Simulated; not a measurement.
# GdSnAu: which moments are parallel?

GdSnAu (space group P6₃mc, No. 186). Collinear spins, PBEsol. Arrows show the moments; their direction in space is only a way to draw them. Other atoms are drawn small. Thin lines mark a cell that repeats in the calculation.

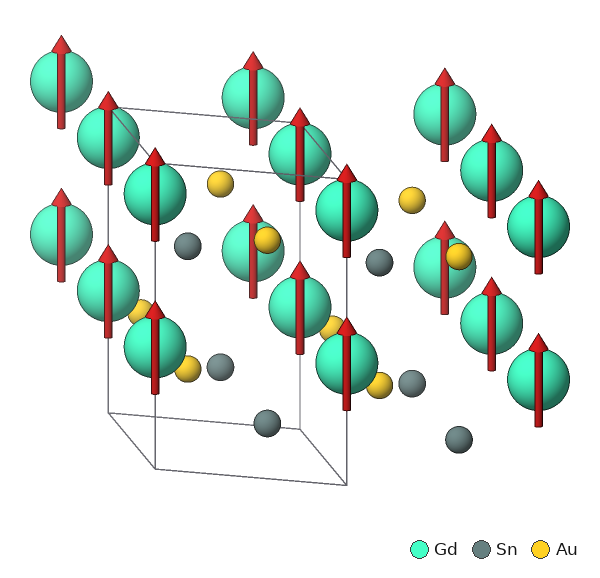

The Gd atoms carry 6.90 μB each, as the program attributes them to the atoms. All Gd moments point the same way: the order is ferromagnetic. Whether this order is the lowest in energy takes runs of other orders to tell.

Measured cost: 1.9 min on 4 threads of Arm Neoverse V2, shared host (SCF, PBEsol, spin-polarised, GdSnAu, 6 atoms, k-mesh 12×12×6, cutoff 420 eV).
